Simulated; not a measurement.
# A single-molecule junction: 4,4'-biphenylene with thiolate ends, between Au (111) faces with pyramids

Aim: how well does this molecule conduct, and through which levels?

The experiment to be reproduced. For 4,4'-dibenzenedithiol between gold the thermopower was measured as +12.9 μV/K at room temperature (Reddy et al., Science (2007), as cited in arXiv:1509.02817).

Program: an electronic-structure code. Level of theory: DFT PBE, plane waves, PAW; relaxation of a junction, electrodes held but for their tips, in the first sound run; inputs show where later runs differ. Results are calculated unless marked as measured.

## (1) Set-up

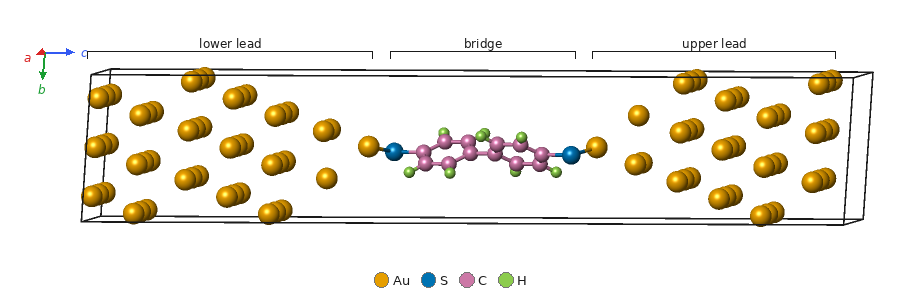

The starting structure, seen from the side, with the c axis across the page (gold orange, sulfur blue, carbon pink, hydrogen green).

The cell holds 111 atoms: 89 Au, 2 S, 12 C and 8 H. Its edges and angles: a = 8.825 Å, b = 8.825 Å, c = 40.639 Å, α = 90.0°, β = 90.0°, γ = 60.0°. Electrodes: Au (111) 3x3 face with a four-atom pyramid; the apex atoms were set 12.153 Å apart; the free molecule is Sc1ccc(-c2ccc(S)cc2)cc1. Regions: lower lead, 49 atoms (49 Au); bridge, 22 atoms (2 S, 12 C and 8 H); upper lead, 40 atoms (40 Au). The structure is stacked along c, and the current runs across the ab planes.

## (2) Relaxation of the scattering region

The bridge and the electrodes' tips relax, while 81 atoms stay at the lead's spacing, so that the ends still repeat as a lead.

input.yaml

```yaml
crystal:
  lattice:
    - [8.8246926292, 0.0, 0.0]
    - [4.4123463146, 7.6424079975, 0.0]
    - [0.0, 0.0, 40.6385677017]
  atoms:
    - { symbol: Au, position: [0.5, 0.5, 0.0] }
    - { symbol: Au, position: [0.5, 0.833333333, 0.0] }
    - { symbol: Au, position: [0.5, 0.166666667, 0.0] }
    - { symbol: Au, position: [0.833333333, 0.5, 0.0] }
    - { symbol: Au, position: [0.833333333, 0.833333333, 0.0] }
    - { symbol: Au, position: [0.833333333, 0.166666667, 0.0] }
    - { symbol: Au, position: [0.166666667, 0.5, 0.0] }
    - { symbol: Au, position: [0.166666667, 0.833333333, 0.0] }
    - { symbol: Au, position: [0.166666667, 0.166666667, 0.0] }
    - { symbol: Au, position: [0.611111111, 0.611111111, 0.059100929] }
    - { symbol: Au, position: [0.611111111, 0.944444444, 0.059100929] }
    - { symbol: Au, position: [0.611111111, 0.277777778, 0.059100929] }
    - { symbol: Au, position: [0.944444444, 0.611111111, 0.059100929] }
    - { symbol: Au, position: [0.944444444, 0.944444444, 0.059100929] }
    - { symbol: Au, position: [0.944444444, 0.277777778, 0.059100929] }
    - { symbol: Au, position: [0.277777778, 0.611111111, 0.059100929] }
    - { symbol: Au, position: [0.277777778, 0.944444444, 0.059100929] }
    - { symbol: Au, position: [0.277777778, 0.277777778, 0.059100929] }
    - { symbol: Au, position: [0.722222222, 0.722222222, 0.118201859] }
    - { symbol: Au, position: [0.722222222, 0.055555556, 0.118201859] }
    - { symbol: Au, position: [0.722222222, 0.388888889, 0.118201859] }
    - { symbol: Au, position: [0.055555556, 0.722222222, 0.118201859] }
    - { symbol: Au, position: [0.055555556, 0.055555556, 0.118201859] }
    - { symbol: Au, position: [0.055555556, 0.388888889, 0.118201859] }
    - { symbol: Au, position: [0.388888889, 0.722222222, 0.118201859] }
    - { symbol: Au, position: [0.388888889, 0.055555556, 0.118201859] }
    - { symbol: Au, position: [0.388888889, 0.388888889, 0.118201859] }
    - { symbol: Au, position: [0.833333333, 0.833333333, 0.177302788] }
    - { symbol: Au, position: [0.833333333, 0.166666667, 0.177302788] }
    - { symbol: Au, position: [0.833333333, 0.5, 0.177302788] }
[... 75 atom lines left out ...]
    - { symbol: Au, position: [0.055555556, 0.722222222, 0.940899071] }
    - { symbol: Au, position: [0.055555556, 0.055555556, 0.940899071] }
    - { symbol: Au, position: [0.055555556, 0.388888889, 0.940899071] }
    - { symbol: Au, position: [0.388888889, 0.722222222, 0.940899071] }
    - { symbol: Au, position: [0.388888889, 0.055555556, 0.940899071] }
    - { symbol: Au, position: [0.388888889, 0.388888889, 0.940899071] }
kpoints:
  mp_grid: { grid: [2, 2, 1] }
scf:
  occupations: { method: fermi_dirac, width: 0.1 }
hamiltonian:
  xc: pbe
relax:
  constraints:
    - { sites: [0, 1, 2, 3, 4, 5, 6, 7, 8, 9, 10, 11, 12, 13, 14, 15, 16, 17, 18, 19, 20, 21, 22, 23, 24, 25, 26, 27, 28, 29, 30, 31, 32, 33, 34, 35, 36, 37, 38, 39, 40, 41, 42, 43, 44, 75, 76, 77, 78, 79, 80, 81, 82, 83, 84, 85, 86, 87, 88, 89, 90, 91, 92, 93, 94, 95, 96, 97, 98, 99, 100, 101, 102, 103, 104, 105, 106, 107, 108, 109, 110] }
  f_tol: 0.05
  max_steps: 35
```

Launch:

```
> dft run input.yaml --threads 16 --pin off --max-ram 61440MiB --backend cuda --events-out ev --progress --plain --runs-dir out
```

Numbers of over 12 decimals in the logs are rounded to 6 here.

The log of the run:

```text
Engine: dft, aarch64-unknown-linux-gnu
Pseudopotentials: kind: paw
Pseudopotential: Au, paw, valence charge 19, recommended cutoff 420 eV (normal), Au.paw
Pseudopotential: S, paw, valence charge 6, recommended cutoff 420 eV (normal), S.paw
Pseudopotential: C, paw, valence charge 4, recommended cutoff 420 eV (normal), C.paw
Pseudopotential: H, paw, valence charge 1, recommended cutoff 420 eV (normal), H.paw
Functional definition: PBE
  parameter kappa = 0.804
  parameter beta = 0.066725
  exchange = pbe_x(kappa = kappa, mu = beta*pi^2/3)
  correlation = pbe_c(beta = beta)
[...]
Crystal: 111 atoms, lattice volume = 2740.742 Å³
Basis set: ecut = 420 eV, 53721 PW (Γ), exchange–correlation on 120×120×576 points (8 copies of the dense FFT grid, shifted against one another)
Bands: 1056, of which v1, the nominal top of the filled ones, is band 880 counted from 1 (879 counted from 0)
Symmetry: 1 space group operations
Space group: P1 (ITA 1), of the structure as read, at distance tolerance 1.4e-4 Å
k-points: 4
Non-local potential: Au, projectors of the file, l = 0: 3, l = 1: 2, l = 2: 2, l = 3: 1
Non-local potential: S, projectors of the file, l = 0: 2, l = 1: 2, l = 2: 2
Non-local potential: C, projectors of the file, l = 0: 2, l = 1: 2, l = 2: 1
Non-local potential: H, projectors of the file, l = 0: 2, l = 1: 1
PAW form: soft (Blöchl's): semilocal exchange-correlation on the pseudo side does not see the compensation charge
PAW one-centre angular grid: Au, 590 points (default); XC on 64 Gauss nodes
PAW one-centre angular grid: S, 110 points (default); XC on 64 Gauss nodes
PAW one-centre angular grid: C, 110 points (default); XC on 64 Gauss nodes
PAW one-centre angular grid: H, 110 points (default); XC on 64 Gauss nodes
Initial density: superposition of atomic densities (neutral atoms: chi_scale 0, normalization atom), corrected by the library's trained network
Initial wavefunctions: pseudopotential atomic-orbital guess
[...]
Functional: x = pbe(κ = 0.804, μ = 0.219515), c = pbe(β = 0.066725)
SCF iter   1: F=—  HF=-1175219.933972 eV  |F-HF|=—  |Δ(HF+E_count)|=         —  Δρ=4.39e-3  dr2=3.52e1  ethr=1.77e-3  ⟨swp⟩=6.0  Hψ=15839  notcnv=0  defer=301
preconditioner: auto → LDOS  [metal: Δε(μ)=0.003 eV  Ē_g=9.008 eV  σ=0.100 eV  W_gap=0.01  n_scr=776 (ndim 8)  ℏωp=23.0 eV  f_vac=0.329  D(μ)=47.69/eV (n_scr^D=280)  β→1.0]
SCF iter   2: F=—  HF=-1175219.631637 eV  |F-HF|=—  |Δ(HF+E_count)|=   3.02e-1  Δρ=5.38e-3  dr2=1.31e1  ethr=1.77e-3  ⟨swp⟩=1.2  Hψ=4861  notcnv=0  defer=454
[...]
SCF iter   9: F=-1175219.279722 eV  HF=-1175219.279759 eV  |F-HF|=3.64e-5  |Δ(HF+E_count)|=   3.71e-6  Δρ=9.51e-6  dr2=3.73e-5  ethr=3.55e-9  ⟨swp⟩=3.0  Hψ=9747  notcnv=0
SCF 1 converged in 9 iterations: F = -1175219.279722 eV  dr2 = 3.73e-5
  greatest PAW one-centre occupation: 1.000 electrons in one spin orbital (limit 2), on the Au atom at site 79 (counted from 0), in its partial waves of l = 0
relax step   1: F+E_penalty+E_count = -1175219.27972249 eV  Δ(F+E_penalty+E_count) = +0.000e0 eV  max|allowed force component| = 1.336e0 eV/Å  Δτ_max = 0.0000 Å  (9 SCF iters, dr2 threshold 6.25e-5 eV, accepted)
[...]
preconditioner: auto → LDOS  [metal: Δε(μ)=0.021 eV  Ē_g=9.200 eV  σ=0.100 eV  W_gap=0.05  n_scr=776 (ndim 8)  ℏωp=23.0 eV  f_vac=0.331  D(μ)=43.75/eV (n_scr^D=242)  β→1.0]
[...]
SCF 2 converged in 6 iterations: F = -1175220.100274 eV  dr2 = 1.30e-5
relax step   2: F+E_penalty+E_count = -1175220.10027373 eV  Δ(F+E_penalty+E_count) = -8.206e-1 eV  max|allowed force component| = 5.872e-1 eV/Å  Δτ_max = 0.1950 Å  (6 SCF iters, dr2 threshold 1.00e-4 eV, accepted)
[...]
SCF 3 converged in 6 iterations: F = -1175220.398732 eV  dr2 = 9.49e-6
  greatest PAW one-centre occupation: 1.000 electrons in one spin orbital (limit 2), on the Au atom at site 40 (counted from 0), in its partial waves of l = 0
relax step   3: F+E_penalty+E_count = -1175220.39873195 eV  Δ(F+E_penalty+E_count) = -2.985e-1 eV  max|allowed force component| = 2.867e-1 eV/Å  Δτ_max = 0.1969 Å  (6 SCF iters, dr2 threshold 2.15e-5 eV, accepted)
[...]
relax step   4: F+E_penalty+E_count = -1175220.46460089 eV  Δ(F+E_penalty+E_count) = -6.587e-2 eV  max|allowed force component| = 1.940e-1 eV/Å  Δτ_max = 0.1367 Å  (6 SCF iters, dr2 threshold 1.59e-5 eV, accepted)
[...]
relax step   7: F+E_penalty+E_count = -1175220.50825172 eV  Δ(F+E_penalty+E_count) = -4.151e-7 eV  max|allowed force component| = 4.852e-2 eV/Å  Δτ_max = 0.0000 Å  (3 SCF iters, accepted)
[...]
relax step  10: F+E_penalty+E_count = -1175220.51676171 eV  Δ(F+E_penalty+E_count) = -1.422e-6 eV  max|allowed force component| = 4.481e-2 eV/Å  Δτ_max = 0.0000 Å  (4 SCF iters, accepted)
[...]
relax step  13: F+E_penalty+E_count = -1175220.52240983 eV  Δ(F+E_penalty+E_count) = -1.517e-3 eV  max|allowed force component| = 1.227e-1 eV/Å  Δτ_max = 0.1017 Å  (6 SCF iters, dr2 threshold 3.63e-6 eV, accepted)
[...]
SCF 15 converged in 5 iterations: F = -1175220.525024 eV  dr2 = 3.19e-6
[...]
relax step  16: F+E_penalty+E_count = -1175220.52590174 eV  Δ(F+E_penalty+E_count) = -8.773e-4 eV  max|allowed force component| = 2.236e-2 eV/Å  Δτ_max = 0.0618 Å  (7 SCF iters, accepted)
[...]
- { symbol: C, position: [0.321747, 0.576328, 0.417106] }
    - { symbol: C, position: [0.248183, 0.527502, 0.442916] }
    - { symbol: C, position: [0.309494, 0.512960, 0.474797] }
    - { symbol: C, position: [0.448365, 0.543047, 0.482229] }
    - { symbol: C, position: [0.520570, 0.592536, 0.456237] }
    - { symbol: C, position: [0.457768, 0.610829, 0.424429] }
    - { symbol: C, position: [0.516285, 0.521624, 0.515747] }
    - { symbol: C, position: [0.694379, 0.464442, 0.521685] }
    - { symbol: C, position: [0.760159, 0.439264, 0.553387] }
    - { symbol: C, position: [0.649012, 0.472734, 0.580692] }
    - { symbol: C, position: [0.470326, 0.532691, 0.574988] }
    - { symbol: C, position: [0.406190, 0.555407, 0.543221] }
    - { symbol: S, position: [0.743453, 0.436618, 0.619676] }
    - { symbol: H, position: [0.144476, 0.498394, 0.437405] }
    - { symbol: H, position: [0.253775, 0.470734, 0.494249] }
    - { symbol: H, position: [0.624322, 0.622041, 0.461422] }
    - { symbol: H, position: [0.512043, 0.653588, 0.404787] }
    - { symbol: H, position: [0.783479, 0.433800, 0.500949] }
    - { symbol: H, position: [0.898993, 0.391464, 0.557499] }
    - { symbol: H, position: [0.382389, 0.562018, 0.595909] }
    - { symbol: H, position: [0.266901, 0.604583, 0.539450] }
    - { symbol: Au, position: [0.533209, 0.488038, 0.658557] }
    - { symbol: Au, position: [0.610471, 0.625890, 0.710397] }
    - { symbol: Au, position: [0.288806, 0.602599, 0.707374] }
    - { symbol: Au, position: [0.606634, 0.267097, 0.709788] }
    - { symbol: Au, position: [0.388889, 0.388889, 0.763596282] }
    - { symbol: Au, position: [0.388889, 0.722222222, 0.763596282] }
    - { symbol: Au, position: [0.388889, 0.055556, 0.763596282] }
    - { symbol: Au, position: [0.722222, 0.388889, 0.763596282] }
    - { symbol: Au, position: [0.722222, 0.722222222, 0.763596282] }
    - { symbol: Au, position: [0.722222222, 0.055556, 0.763596282] }
    - { symbol: Au, position: [0.055556, 0.388889, 0.763596282] }
    - { symbol: Au, position: [0.055556, 0.722222222, 0.763596282] }
    - { symbol: Au, position: [0.055555556, 0.055556, 0.763596282] }
    - { symbol: Au, position: [0.500000, 0.500000, 0.822697212] }
    - { symbol: Au, position: [0.500000, 0.833333, 0.822697212] }
    - { symbol: Au, position: [0.500000, 0.166667, 0.822697212] }
    - { symbol: Au, position: [0.833333, 0.500000, 0.822697212] }
    - { symbol: Au, position: [0.833333333, 0.833333, 0.822697212] }
    - { symbol: Au, position: [0.833333, 0.166667, 0.822697212] }
    - { symbol: Au, position: [0.166667, 0.500000, 0.822697212] }
    - { symbol: Au, position: [0.166667, 0.833333, 0.822697212] }
    - { symbol: Au, position: [0.166667, 0.166667, 0.822697212] }
    - { symbol: Au, position: [0.611111111, 0.611111111, 0.881798] }
    - { symbol: Au, position: [0.611111, 0.944444, 0.881798] }
    - { symbol: Au, position: [0.611111, 0.277777778, 0.881798] }
    - { symbol: Au, position: [0.944444, 0.611111111, 0.881798] }
    - { symbol: Au, position: [0.944444444, 0.944444, 0.881798] }
    - { symbol: Au, position: [0.944444, 0.277777778, 0.881798] }
    - { symbol: Au, position: [0.277778, 0.611111111, 0.881798] }
    - { symbol: Au, position: [0.277778, 0.944444, 0.881798] }
    - { symbol: Au, position: [0.277778, 0.277777778, 0.881798] }
    - { symbol: Au, position: [0.722222, 0.722222222, 0.940899071] }
    - { symbol: Au, position: [0.722222222, 0.055556, 0.940899071] }
    - { symbol: Au, position: [0.722222, 0.388889, 0.940899071] }
    - { symbol: Au, position: [0.055556, 0.722222222, 0.940899071] }
    - { symbol: Au, position: [0.055555556, 0.055556, 0.940899071] }
    - { symbol: Au, position: [0.055556, 0.388889, 0.940899071] }
    - { symbol: Au, position: [0.388889, 0.722222222, 0.940899071] }
    - { symbol: Au, position: [0.388889, 0.055556, 0.940899071] }
    - { symbol: Au, position: [0.388889, 0.388889, 0.940899071] }
```

Run time: 35 s. Hardware: 1 × NVIDIA GB200 with 16 threads of Arm Neoverse V2, shared host; peak memory 2.3 GiB.

This run has no spin polarisation although its electron count is odd.

The steps of the relaxation:

| step | energy less that of the first step (eV) | largest force component (eV/Å) |
| --- | --- | --- |
| 1 | 0.0000 | 1.3357 |
| 2 | -0.8206 | 0.5872 |
| 3 | -1.1190 | 0.2867 |
| 4 | -1.1849 | 0.1940 |
| 5 | -1.2220 | 0.1280 |
| 6 | -1.2285 | 0.0488 |
| 7 | -1.2285 | 0.0485 |
| 8 | -1.2348 | 0.0606 |
| 9 | -1.2370 | 0.0448 |
| 10 | -1.2370 | 0.0448 |
| 11 | -1.2389 | 0.0360 |
| 12 | -1.2412 | 0.0751 |
| 13 | -1.2427 | 0.1227 |
| 14 | -1.2441 | 0.1102 |
| 15 | -1.2453 | 0.0590 |
| 16 | -1.2462 | 0.0224 |

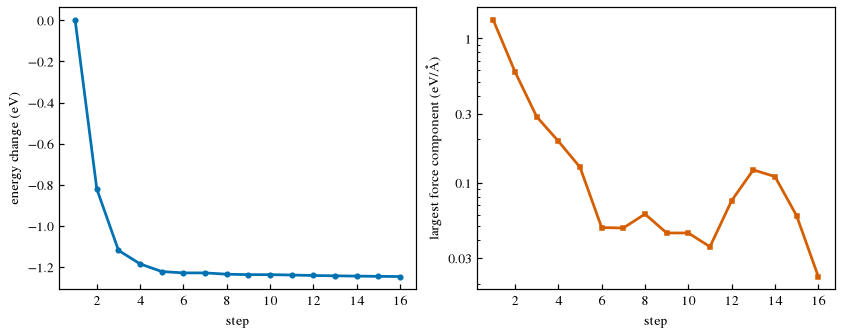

Energy and largest force along the relaxation.

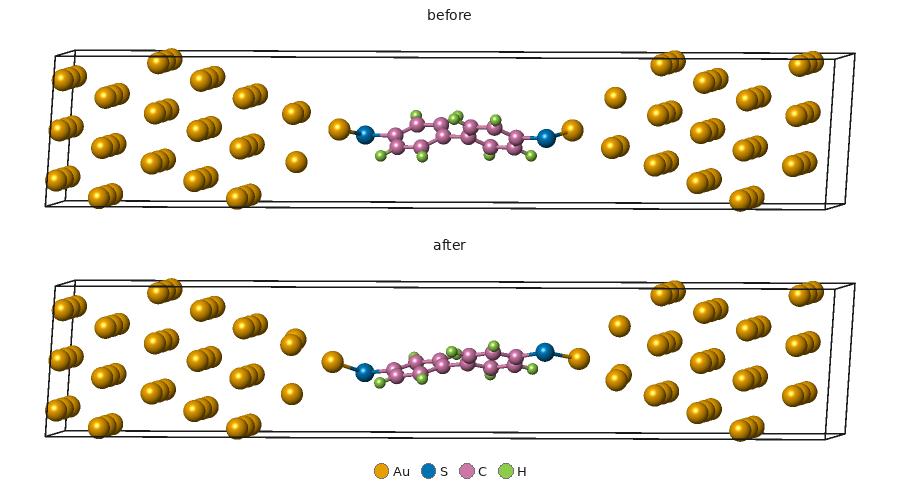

Before and after, at one scale.

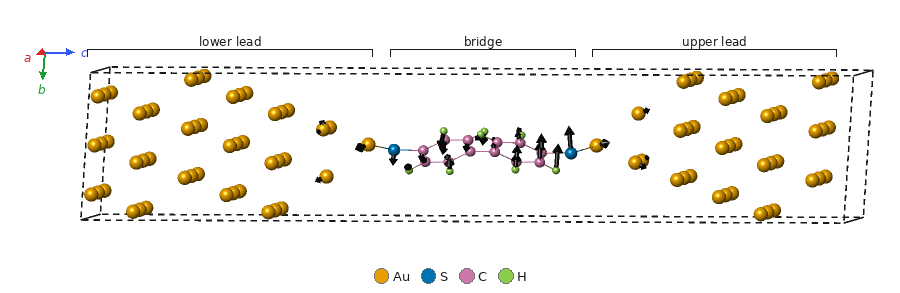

Displacements in the relaxation, exaggerated; the longest in the cell stands for 0.90 Å.

The atoms that moved most (Å):

| atom | dx | dy | dz | length |
| --- | --- | --- | --- | --- |
| H70 | -0.247 | -0.865 | 0.043 | 0.900 |
| S63 | -0.137 | -0.833 | -0.089 | 0.849 |
| C61 | -0.187 | -0.646 | -0.006 | 0.672 |
| H64 | -0.099 | 0.613 | -0.113 | 0.631 |
| C60 | -0.131 | -0.554 | -0.029 | 0.570 |
| H71 | -0.166 | -0.539 | 0.023 | 0.565 |
| C62 | -0.132 | -0.470 | 0.002 | 0.488 |
| Au49 | -0.257 | 0.136 | -0.377 | 0.476 |

This step gave:

```
energy at zero smearing : -1175219.7953 eV
```

The largest force component on a free atom ends at 0.022 eV/Å, under the limit of 0.05. The apex atoms end 12.91 Å apart, and their nearest bridge atoms lie at 2.30 Å (Au–S) and 2.30 Å (Au–S).

(Continued in part 2 of 3.)

[Logs are printed without paths, hosts, clocks, repeated set-up lines and the standing remarks that a program may print on its own settings, such as how far it seeks lower states.]

[Hosts, paths, dates, database ids (printed as entryN), source tags and the programs' standing remarks are cut or masked in the printed files.]
